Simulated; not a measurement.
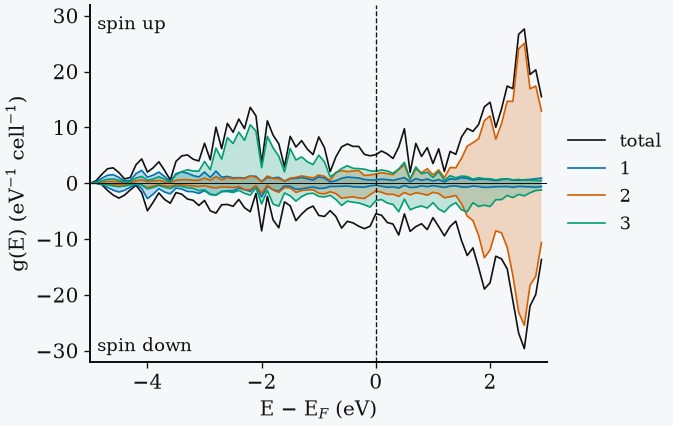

Density of states. Energies are counted from the Fermi level. The partial curves are projected on Löwdin-orthogonalised atomic shells. Spin-down states are drawn negative.

System: La3YMn4Si4 (amorphous cell), 12 atoms in the cell.

Computed with an electronic-structure code: DFT PBE, scalar-relativistic, plane waves, PAW, spin-polarised, 2×2×2 k mesh.

### Assign each number in the legend. The candidates: La, Mn, Si.

1 is Si; 2 is La; 3 is Mn.

### What is the density of states at the Fermi level?

It is a metal. The density of states at the Fermi level isn't well fixed here: the k mesh is coarse, and within 0.3 eV it runs from 11 to 14 per eV and cell.

The run may have settled in a state above the lowest, so this need not be the ground state. The atoms aren't at rest in this cell (largest force 0.8 eV/Å), so the relaxed material can differ.

Run time: the PBE single point behind this (12 atoms in its input) took 24 s (wall time) on 8 threads of Arm Neoverse V2, with a peak memory of 1.6 GiB. The host was shared, so the time is rough. The program was a development build.
